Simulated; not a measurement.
# Atoms in TiCl₄

TiCl₄ in the monoclinic space group P2₁/c, a = 9.923 Å, b = 6.636 Å, c = 9.938 Å and β = 102.0°. The picture shows the structure after relaxing cell and atoms with r²SCAN.

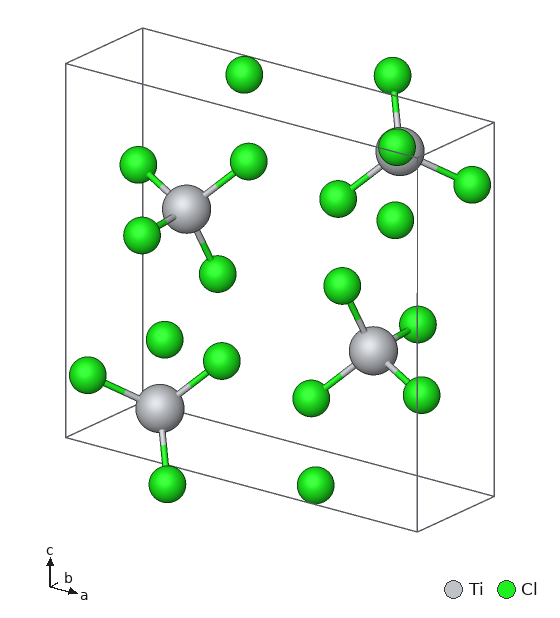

The frame is the conventional cell. Atoms beyond the cell are drawn where they complete the neighbours of those inside.

**How many Cl atoms surround each Ti, and how are they arranged?** Four Cl, at the corners of a regular tetrahedron, 2.17–2.18 Å away.

**And seen from Cl: to which atoms is it bound?** To one Ti.

**Which formula do these two numbers give?** Each Ti has 4 bonds to Cl and each Cl has 1 to Ti, so there are 4/1 = 4 Cl for each Ti: TiCl₄.

The run says nothing on whether this crystal structure is the stable one.

The run (cell relaxation, r2SCAN, TiCl4, 20 atoms, k-mesh 3×4×3, cutoff 500 eV) took 2.6 min on 4 threads of Arm Neoverse V2, shared host.
